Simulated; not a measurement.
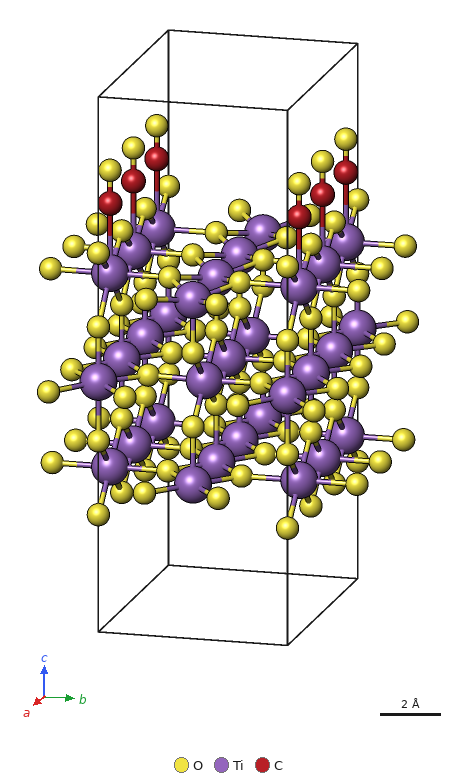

**Figure 1.** The structure as given in the input (ball-and-stick view of the 3 × 1 repeat of the cell, with the vacuum cut short, seen slightly off an axis; bonded neighbours outside the cell are drawn too). An atom can appear more than once, as a periodic image.

Geometry relaxation of Ti6CO13 (part 1 of 4)

- system: Ti6CO13 (slab, 20 atoms in the cell)
- method: DFT PBE, scalar-relativistic, plane waves, PAW, no spin polarisation

The structure derives from an entry of the Crystallography Open Database. The input holds or restrains some coordinates. Forces given for the steps count only the free coordinates.

Input
```yaml
crystal:
  lattice:
    - [2.9638820257, 0.0, 0.0]
    - [0.0, 6.5665824923, 0.0]
    - [0.0, 0.0, 29.2758653182]
  atoms:
    - { symbol: O, position: [0.0, 0.0, 0.2903415461] }
    - { symbol: Ti, position: [0.0, 0.5, 0.3340513186] }
    - { symbol: Ti, position: [0.5, 0.0, 0.3340513186] }
    - { symbol: O, position: [0.5, 0.3051282514, 0.3340513186] }
    - { symbol: O, position: [0.5, 0.6948717486, 0.3340513186] }
    - { symbol: O, position: [0.0, 0.0, 0.3777610912] }
    - { symbol: O, position: [0.0, 0.5, 0.4024916469] }
    - { symbol: Ti, position: [0.0, 0.0, 0.4477853671] }
    - { symbol: Ti, position: [0.5, 0.5, 0.4444219682] }
    - { symbol: O, position: [0.5, 0.7981521495, 0.445818007] }
    - { symbol: O, position: [0.5, 0.2018478505, 0.445818007] }
    - { symbol: O, position: [0.0, 0.5, 0.4901194049] }
    - { symbol: O, position: [0.0, 0.0, 0.5128063045] }
    - { symbol: Ti, position: [0.0, 0.5, 0.5527323568] }
    - { symbol: Ti, position: [0.5, 0.0, 0.5634514999] }
    - { symbol: O, position: [0.5, 0.3139825592, 0.5636284844] }
    - { symbol: O, position: [0.5, 0.6860174408, 0.5636284844] }
    - { symbol: O, position: [0.0, 0.0, 0.6002347265] }
    - { symbol: C, position: [0.5, 0.0, 0.6460062173] }
    - { symbol: O, position: [0.5, 0.0, 0.6852877206] }
basis:
  ecutwfc: 420
kpoints:
  mp_grid: { grid: [9, 4, 1] }
hamiltonian:
  xc: pbe
scf:
  occupations: { method: gaussian, width: 0.05 }
output:
  forces: true
  eigenvalues: true
  write_density: true
  write_potential: true
  elf: true
  volumetric_format: npy
relax:
  adjacent_minimum: "off"
  f_tol: 0.03
  max_steps: 70
  constraints: [{ sites: [0, 1, 2, 3, 4, 5, 6] }]
efield:
  axis: 3
  dipole_correction: true
```

Command:
```bash
dft run input.yaml --threads 4 --pin off --max-ram 10240MiB --backend cpu --events-out ev --progress --plain --runs-dir out
```

Log
```
Engine: dft, x86_64-unknown-linux-gnu
Pseudopotentials: kind: paw
Pseudopotential: O, paw, valence charge 6, recommended cutoff 420 eV (normal), O.paw
Pseudopotential: Ti, paw, valence charge 12, recommended cutoff 420 eV (normal), Ti.paw
Pseudopotential: C, paw, valence charge 4, recommended cutoff 420 eV (normal), C.paw
Functional definition: PBE
  parameter kappa = 0.804
  parameter beta = 0.06672455060314922
  exchange = pbe_x(kappa = kappa, mu = beta*pi^2/3)
  correlation = pbe_c(beta = beta)
Crystal: 20 atoms, lattice volume = 569.784 Å³
Basis set: ecut = 420 eV, 11009 PW (Γ), exchange–correlation on 40×90×400 points (8 copies of the dense FFT grid, shifted against one another)
Bands: 97, of which v1, the nominal top of the filled ones, is band 77 counted from 1 (76 counted from 0)
Symmetry: 4 space group operations
Space group: Pmm2 (ITA 25), of the structure as read, at distance tolerance 8.3e-5 Å
k-points: 15 of 36
Non-local potential: O, projectors of the file, l = 0: 2, l = 1: 2, l = 2: 1
Non-local potential: Ti, projectors of the file, l = 0: 3, l = 1: 2, l = 2: 3, l = 3: 1
Non-local potential: C, projectors of the file, l = 0: 2, l = 1: 2, l = 2: 1
PAW form: soft (Blöchl's): semilocal exchange-correlation on the pseudo side does not see the compensation charge
PAW one-centre angular grid: O, 110 points (default); XC on 64 Gauss nodes
PAW one-centre angular grid: Ti, 590 points (default); XC on 64 Gauss nodes
PAW one-centre angular grid: C, 110 points (default); XC on 64 Gauss nodes
Initial density: superposition of atomic densities (neutral atoms: chi_scale 0, normalization atom), corrected by the library's trained network
Initial wavefunctions: pseudopotential atomic-orbital guess
Functional: x = pbe(κ = 0.804, μ = 0.2195149727645171), c = pbe(β = 0.06672455060314922)
SCF iter   1: F=—  HF=-22644.287488 eV  |F-HF|=—  |Δ(HF+E_count)|=         —  Δρ=1.08e-2  dr2=2.56e0  ethr=1.77e-3  p=0.170 e·Å  D=5.39e-2 V/Å  ΔV_dip=-1.58 eV  dr2_dipole=2.88e-1  V_vac-E_F(+/−)=4.85/6.43 eV  ⟨swp⟩=6.7  Hψ=6287  notcnv=0  defer=5
efield: sawtooth ramp at fractional position 0.9378 (placed from the atoms, in the widest stretch of the axis that holds none; the zero of the levels goes with the place), width 0.1000; the density the first Hamiltonian is built on has a dipole p = 0.170 e·Å; the dipole correction subtracts the counter field D = 5.39e-2 V/Å, which shifts the + side's vacuum level by -1.58 eV against the − side's; the planar-averaged density in the ramp window peaks in size at 1.3e-5 e/Å³
preconditioner: auto → Resta (q_TF=auto, 2.194 Å⁻¹)  ε∞=3.8  [insulator: Δε(μ)=1.127 eV  Ē_g=9.648 eV  σ=0.050 eV  W_gap=1.00  n_scr=86 (ndim 8)  ℏωp=16.0 eV  f_vac=0.602  D(μ)=0.00/eV (n_scr^D=0)  ε∞_Penn≈3.8  vacuum switching on, ρ_ref=6.8e-3 e/Å³]
SCF iter   2: F=—  HF=-22644.088469 eV  |F-HF|=—  |Δ(HF+E_count)|=   1.99e-1  Δρ=2.58e-2  dr2=2.01e1  ethr=1.66e-3  p=-0.046 e·Å  D=-1.47e-2 V/Å  ΔV_dip=0.43 eV  dr2_dipole=6.16e0  V_vac-E_F(+/−)=6.22/5.78 eV  ⟨swp⟩=2.4  Hψ=2233  notcnv=0  defer=193  recentre
preconditioner: auto → LDOS  [insulator: Δε(μ)=0.060 eV  Ē_g=9.418 eV  σ=0.050 eV  W_gap=0.55  n_scr=86 (ndim 8)  ℏωp=16.0 eV  f_vac=0.602  D(μ)=10.26/eV (n_scr^D=46)  ε∞_Penn≈3.9  β→1.0]
SCF iter   3: F=—  HF=-22644.102148 eV  |F-HF|=—  |Δ(HF+E_count)|=   1.37e-2  Δρ=7.84e-3  dr2=1.49e0  ethr=1.66e-3  p=0.146 e·Å  D=4.64e-2 V/Å  ΔV_dip=-1.36 eV  dr2_dipole=2.27e-1  V_vac-E_F(+/−)=5.06/6.42 eV  ⟨swp⟩=2.0  Hψ=2232  notcnv=0  defer=36
SCF iter   4: F=—  HF=-22643.919879 eV  |F-HF|=—  |Δ(HF+E_count)|=   1.82e-1  Δρ=5.41e-3  dr2=6.22e-1  ethr=9.65e-4  p=0.091 e·Å  D=2.89e-2 V/Å  ΔV_dip=-0.85 eV  dr2_dipole=1.39e-1  V_vac-E_F(+/−)=5.65/6.50 eV  ⟨swp⟩=2.0  Hψ=1787  notcnv=0  defer=186
SCF iter   5: F=—  HF=-22643.853467 eV  |F-HF|=—  |Δ(HF+E_count)|=   6.64e-2  Δρ=3.20e-3  dr2=2.83e-1  ethr=4.04e-4  p=0.064 e·Å  D=2.02e-2 V/Å  ΔV_dip=-0.59 eV  dr2_dipole=9.01e-2  V_vac-E_F(+/−)=5.80/6.39 eV  ⟨swp⟩=2.1  Hψ=2027  notcnv=0  defer=189
SCF iter   6: F=—  HF=-22643.833555 eV  |F-HF|=—  |Δ(HF+E_count)|=   1.99e-2  Δρ=2.33e-3  dr2=1.79e-1  ethr=1.84e-4  p=0.041 e·Å  D=1.31e-2 V/Å  ΔV_dip=-0.38 eV  dr2_dipole=5.76e-2  V_vac-E_F(+/−)=5.92/6.30 eV  ⟨swp⟩=2.1  Hψ=1438  notcnv=0  defer=189
SCF iter   7: F=—  HF=-22643.821564 eV  |F-HF|=—  |Δ(HF+E_count)|=   1.20e-2  Δρ=1.69e-3  dr2=1.14e-1  ethr=1.16e-4  p=0.026 e·Å  D=8.11e-3 V/Å  ΔV_dip=-0.24 eV  dr2_dipole=3.82e-2  V_vac-E_F(+/−)=5.98/6.22 eV  ⟨swp⟩=1.2  Hψ=1661  notcnv=0  defer=183
SCF iter   8: F=—  HF=-22643.811865 eV  |F-HF|=—  |Δ(HF+E_count)|=   9.70e-3  Δρ=1.30e-3  dr2=5.92e-2  ethr=7.42e-5  p=0.009 e·Å  D=2.83e-3 V/Å  ΔV_dip=-0.08 eV  dr2_dipole=1.86e-2  V_vac-E_F(+/−)=6.04/6.13 eV  ⟨swp⟩=2.0  Hψ=1378  notcnv=0  defer=183
SCF iter   9: F=—  HF=-22643.812765 eV  |F-HF|=—  |Δ(HF+E_count)|=   9.01e-4  Δρ=3.13e-3  dr2=2.74e-1  ethr=3.84e-5  p=-0.009 e·Å  D=-2.90e-3 V/Å  ΔV_dip=0.08 eV  dr2_dipole=7.08e-2  V_vac-E_F(+/−)=6.11/6.03 eV  ⟨swp⟩=2.1  Hψ=1599  notcnv=0  defer=182  recentre
SCF iter  10: F=—  HF=-22643.810976 eV  |F-HF|=—  |Δ(HF+E_count)|=   1.79e-3  Δρ=1.12e-3  dr2=4.60e-2  ethr=3.84e-5  p=0.008 e·Å  D=2.41e-3 V/Å  ΔV_dip=-0.07 eV  dr2_dipole=1.48e-2  V_vac-E_F(+/−)=6.04/6.11 eV  ⟨swp⟩=1.5  Hψ=1683  notcnv=0  defer=179
SCF iter  11: F=—  HF=-22643.808613 eV  |F-HF|=—  |Δ(HF+E_count)|=   2.36e-3  Δρ=7.90e-4  dr2=1.53e-2  ethr=2.99e-5  p=-0.005 e·Å  D=-1.51e-3 V/Å  ΔV_dip=0.04 eV  dr2_dipole=3.90e-3  V_vac-E_F(+/−)=6.08/6.04 eV  ⟨swp⟩=2.0  Hψ=1400  notcnv=0  defer=179
SCF iter  12: F=—  HF=-22643.807750 eV  |F-HF|=—  |Δ(HF+E_count)|=   8.63e-4  Δρ=6.11e-4  dr2=8.53e-3  ethr=9.91e-6  p=0.001 e·Å  D=2.28e-4 V/Å  ΔV_dip=-0.01 eV  dr2_dipole=2.86e-3  V_vac-E_F(+/−)=6.07/6.07 eV  ⟨swp⟩=1.7  Hψ=1448  notcnv=0  defer=179
SCF iter  13: F=—  HF=-22643.807524 eV  |F-HF|=—  |Δ(HF+E_count)|=   2.25e-4  Δρ=4.29e-4  dr2=4.94e-3  ethr=5.54e-6  p=-0.001 e·Å  D=-2.46e-4 V/Å  ΔV_dip=0.01 eV  dr2_dipole=1.60e-3  V_vac-E_F(+/−)=6.07/6.07 eV  ⟨swp⟩=1.8  Hψ=1394  notcnv=0  defer=178
SCF iter  14: F=—  HF=-22643.807350 eV  |F-HF|=—  |Δ(HF+E_count)|=   1.74e-4  Δρ=1.69e-4  dr2=6.95e-4  ethr=3.21e-6  p=-0.002 e·Å  D=-7.64e-4 V/Å  ΔV_dip=0.02 eV  dr2_dipole=2.55e-4  V_vac-E_F(+/−)=6.08/6.06 eV  ⟨swp⟩=1.3  Hψ=1328  notcnv=0  defer=178
SCF iter  15: F=—  HF=-22643.807345 eV  |F-HF|=—  |Δ(HF+E_count)|=   4.93e-6  Δρ=1.12e-4  dr2=1.82e-4  ethr=4.51e-7  p=-0.004 e·Å  D=-1.26e-3 V/Å  ΔV_dip=0.04 eV  dr2_dipole=3.97e-5  V_vac-E_F(+/−)=6.09/6.05 eV  ⟨swp⟩=2.0  Hψ=1499  notcnv=0  defer=178
SCF iter  16: F=-22643.807346 eV  HF=-22643.807346 eV  |F-HF|=6.38e-7  |Δ(HF+E_count)|=   1.29e-6  Δρ=5.13e-5  dr2=1.77e-5  ethr=1.46e-8  p=-0.004 e·Å  D=-1.20e-3 V/Å  ΔV_dip=0.04 eV  dr2_dipole=7.47e-7  V_vac-E_F(+/−)=6.09/6.05 eV  ⟨swp⟩=21.5  Hψ=13851  notcnv=0
SCF 1 converged in 16 iterations: F = -22643.807346 eV  dr2 = 1.77e-5
  greatest PAW one-centre occupation: 0.999 electrons in one spin orbital (limit 2), on the Ti atom at site 8 (counted from 0), in its partial waves of l = 0
relax step   1: F+E_penalty+E_count = -22643.80734567 eV  Δ(F+E_penalty+E_count) = +0.000e0 eV  max|allowed force component| = 3.553e0 eV/Å  Δτ_max = 0.0000 Å  (16 SCF iters, dr2 threshold 2.25e-5 eV, accepted)
Initial density: handed on by an earlier stage of this run
Initial wavefunctions: those handed on with the density
iter 1 solved again at ethr=2.71e-4 eV; its pass at ethr=3.10e-3 eV (dr2=4.17e-1 eV) is discarded
SCF iter   1: F=—  HF=-22644.663958 eV  |F-HF|=—  |Δ(HF+E_count)|=         —  Δρ=1.51e-2  dr2=4.23e-1  ethr=2.71e-4  p=-0.004 e·Å  D=-1.20e-3 V/Å  ΔV_dip=0.04 eV  dr2_dipole=3.99e-2  V_vac-E_F(+/−)=6.47/6.43 eV  ⟨swp⟩=2.0  Hψ=5442  notcnv=0  defer=132
efield: sawtooth ramp at fractional position 0.9378 (handed on by an earlier solve), width 0.1000; the density the first Hamiltonian is built on has a dipole p = -0.004 e·Å; the dipole correction subtracts the counter field D = -1.20e-3 V/Å, which shifts the + side's vacuum level by +0.04 eV against the − side's; the planar-averaged density in the ramp window peaks in size at 1.2e-6 e/Å³
preconditioner: auto → Resta (q_TF=auto, 2.194 Å⁻¹)  ε∞=3.8  [insulator: Δε(μ)=0.789 eV  Ē_g=9.498 eV  σ=0.050 eV  W_gap=1.00  n_scr=86 (ndim 8)  ℏωp=16.0 eV  f_vac=0.600  D(μ)=0.00/eV (n_scr^D=0)  ε∞_Penn≈3.8  vacuum switching on, ρ_ref=6.5e-3 e/Å³]
SCF iter   2: F=—  HF=-22644.619835 eV  |F-HF|=—  |Δ(HF+E_count)|=   4.41e-2  Δρ=7.98e-3  dr2=1.03e-1  ethr=2.71e-4  p=-0.081 e·Å  D=-2.56e-2 V/Å  ΔV_dip=0.75 eV  dr2_dipole=1.45e-3  V_vac-E_F(+/−)=6.89/6.14 eV  ⟨swp⟩=3.1  Hψ=2418  notcnv=0  defer=146
SCF iter   3: F=—  HF=-22644.616043 eV  |F-HF|=—  |Δ(HF+E_count)|=   3.79e-3  Δρ=3.86e-3  dr2=5.05e-2  ethr=6.71e-5  p=-0.054 e·Å  D=-1.72e-2 V/Å  ΔV_dip=0.50 eV  dr2_dipole=2.89e-3  V_vac-E_F(+/−)=6.69/6.19 eV  ⟨swp⟩=2.0  Hψ=2574  notcnv=0  defer=173
SCF iter   4: F=—  HF=-22644.612653 eV  |F-HF|=—  |Δ(HF+E_count)|=   3.39e-3  Δρ=1.90e-3  dr2=2.30e-2  ethr=3.28e-5  p=-0.066 e·Å  D=-2.11e-2 V/Å  ΔV_dip=0.62 eV  dr2_dipole=5.42e-5  V_vac-E_F(+/−)=6.75/6.14 eV  ⟨swp⟩=2.5  Hψ=2178  notcnv=0  defer=173
SCF iter   5: F=—  HF=-22644.609448 eV  |F-HF|=—  |Δ(HF+E_count)|=   3.20e-3  Δρ=3.49e-4  dr2=4.88e-4  ethr=1.50e-5  p=-0.068 e·Å  D=-2.16e-2 V/Å  ΔV_dip=0.63 eV  dr2_dipole=2.41e-8  V_vac-E_F(+/−)=6.77/6.14 eV  ⟨swp⟩=2.5  Hψ=2057  notcnv=0  defer=167
SCF iter   6: F=—  HF=-22644.609450 eV  |F-HF|=—  |Δ(HF+E_count)|=   1.49e-6  Δρ=1.79e-4  dr2=1.06e-4  ethr=3.17e-7  p=-0.067 e·Å  D=-2.14e-2 V/Å  ΔV_dip=0.63 eV  dr2_dipole=5.27e-7  V_vac-E_F(+/−)=6.76/6.13 eV  ⟨swp⟩=3.0  Hψ=2335  notcnv=0  defer=166
SCF iter   7: F=—  HF=-22644.609486 eV  |F-HF|=—  |Δ(HF+E_count)|=   3.60e-5  Δρ=1.25e-4  dr2=9.61e-5  ethr=6.49e-8  p=-0.067 e·Å  D=-2.13e-2 V/Å  ΔV_dip=0.62 eV  dr2_dipole=8.30e-7  V_vac-E_F(+/−)=6.76/6.14 eV  ⟨swp⟩=20.6  Hψ=14638  notcnv=0
SCF iter   8: F=-22644.609476 eV  HF=-22644.609477 eV  |F-HF|=1.65e-6  |Δ(HF+E_count)|=   8.27e-6  Δρ=3.13e-5  dr2=5.78e-6  ethr=6.24e-8  p=-0.067 e·Å  D=-2.14e-2 V/Å  ΔV_dip=0.63 eV  dr2_dipole=7.00e-8  V_vac-E_F(+/−)=6.76/6.13 eV  ⟨swp⟩=15.1  Hψ=14592  notcnv=0
SCF 2 converged in 8 iterations: F = -22644.609476 eV  dr2 = 5.78e-6
relax step   2: F+E_penalty+E_count = -22644.60947580 eV  Δ(F+E_penalty+E_count) = -8.021e-1 eV  max|allowed force component| = 3.322e0 eV/Å  Δτ_max = 0.1968 Å  (8 SCF iters, dr2 threshold 1.00e-4 eV, accepted)
[... from here on the SCF iterations and repeated set-up lines of each step are left out, up to the last step ...]
SCF 3 converged in 8 iterations: F = -22644.190434 eV  dr2 = 1.70e-5
relax step   3: F+E_penalty+E_count = -22644.19043431 eV  Δ(F+E_penalty+E_count) = +4.190e-1 eV  max|allowed force component| = 2.025e1 eV/Å  Δτ_max = 0.1944 Å  (8 SCF iters, dr2 threshold 1.00e-4 eV, rejected (line search))
SCF 4 converged in 11 iterations: F = -22644.984107 eV  dr2 = 7.86e-8
relax step   4: F+E_penalty+E_count = -22644.98410667 eV  Δ(F+E_penalty+E_count) = -3.746e-1 eV  max|allowed force component| = 1.742e0 eV/Å  Δτ_max = 0.0946 Å  (11 SCF iters, accepted)
SCF 5 converged in 6 iterations: F = -22645.233743 eV  dr2 = 5.66e-5
relax step   5: F+E_penalty+E_count = -22645.23374335 eV  Δ(F+E_penalty+E_count) = -2.496e-1 eV  max|allowed force component| = 1.085e0 eV/Å  Δτ_max = 0.0974 Å  (6 SCF iters, dr2 threshold 1.00e-4 eV, accepted)
SCF 6 converged in 6 iterations: F = -22645.461137 eV  dr2 = 3.79e-5
relax step   6: F+E_penalty+E_count = -22645.46113737 eV  Δ(F+E_penalty+E_count) = -2.274e-1 eV  max|allowed force component| = 7.026e-1 eV/Å  Δτ_max = 0.1461 Å  (6 SCF iters, dr2 threshold 1.00e-4 eV, accepted)
SCF 7 converged in 8 iterations: F = -22645.653969 eV  dr2 = 4.01e-6
relax step   7: F+E_penalty+E_count = -22645.65396887 eV  Δ(F+E_penalty+E_count) = -1.928e-1 eV  max|allowed force component| = 6.436e-1 eV/Å  Δτ_max = 0.1990 Å  (8 SCF iters, dr2 threshold 1.00e-4 eV, accepted)
SCF 8 converged in 8 iterations: F = -22645.782016 eV  dr2 = 4.68e-6
relax step   8: F+E_penalty+E_count = -22645.78201558 eV  Δ(F+E_penalty+E_count) = -1.280e-1 eV  max|allowed force component| = 4.301e-1 eV/Å  Δτ_max = 0.2000 Å  (8 SCF iters, dr2 threshold 1.00e-4 eV, accepted)
SCF 9 converged in 8 iterations: F = -22645.865187 eV  dr2 = 3.38e-6
relax step   9: F+E_penalty+E_count = -22645.86518747 eV  Δ(F+E_penalty+E_count) = -8.317e-2 eV  max|allowed force component| = 2.393e-1 eV/Å  Δτ_max = 0.2000 Å  (8 SCF iters, dr2 threshold 8.26e-5 eV, accepted)
SCF 10 converged in 8 iterations: F = -22645.916489 eV  dr2 = 4.59e-6
relax step  10: F+E_penalty+E_count = -22645.91648851 eV  Δ(F+E_penalty+E_count) = -5.130e-2 eV  max|allowed force component| = 1.323e-1 eV/Å  Δτ_max = 0.2000 Å  (8 SCF iters, dr2 threshold 1.77e-5 eV, accepted)
SCF 11 converged in 9 iterations: F = -22645.943928 eV  dr2 = 1.34e-6
relax step  11: F+E_penalty+E_count = -22645.94392803 eV  Δ(F+E_penalty+E_count) = -2.744e-2 eV  max|allowed force component| = 2.163e-1 eV/Å  Δτ_max = 0.2000 Å  (9 SCF iters, dr2 threshold 5.35e-6 eV, accepted)
SCF 12 converged in 8 iterations: F = -22645.963646 eV  dr2 = 3.56e-6
relax step  12: F+E_penalty+E_count = -22645.96364581 eV  Δ(F+E_penalty+E_count) = -1.972e-2 eV  max|allowed force component| = 2.425e-1 eV/Å  Δτ_max = 0.1919 Å  (8 SCF iters, dr2 threshold 1.43e-5 eV, accepted)
SCF 13 converged in 8 iterations: F = -22645.974030 eV  dr2 = 2.99e-6
relax step  13: F+E_penalty+E_count = -22645.97402956 eV  Δ(F+E_penalty+E_count) = -1.038e-2 eV  max|allowed force component| = 2.618e-1 eV/Å  Δτ_max = 0.1970 Å  (8 SCF iters, dr2 threshold 5.88e-5 eV, accepted)
SCF 14 converged in 7 iterations: F = -22645.979268 eV  dr2 = 2.04e-5
relax step  14: F+E_penalty+E_count = -22645.97926833 eV  Δ(F+E_penalty+E_count) = -5.239e-3 eV  max|allowed force component| = 1.066e-1 eV/Å  Δτ_max = 0.2000 Å  (7 SCF iters, dr2 threshold 6.85e-5 eV, accepted)
SCF 15 converged in 9 iterations: F = -22645.983038 eV  dr2 = 8.93e-7
relax step  15: F+E_penalty+E_count = -22645.98303819 eV  Δ(F+E_penalty+E_count) = -3.770e-3 eV  max|allowed force component| = 1.216e-1 eV/Å  Δτ_max = 0.1984 Å  (9 SCF iters, dr2 threshold 1.89e-6 eV, accepted)
SCF 16 converged in 8 iterations: F = -22645.984831 eV  dr2 = 1.75e-6
relax step  16: F+E_penalty+E_count = -22645.98483062 eV  Δ(F+E_penalty+E_count) = -1.792e-3 eV  max|allowed force component| = 4.817e-2 eV/Å  Δτ_max = 0.1958 Å  (8 SCF iters, dr2 threshold 2.45e-6 eV, accepted)
SCF 17 converged in 11 iterations: F = -22645.985880 eV  dr2 = 8.06e-8
```

A run of the PBE relaxation behind this (20 atoms in its input) took 3.4 min of wall time on 4 threads of AMD EPYC 9R45 (Zen 5), with a peak memory of 1.8 GiB. The host was shared with other jobs. The program was a development build.
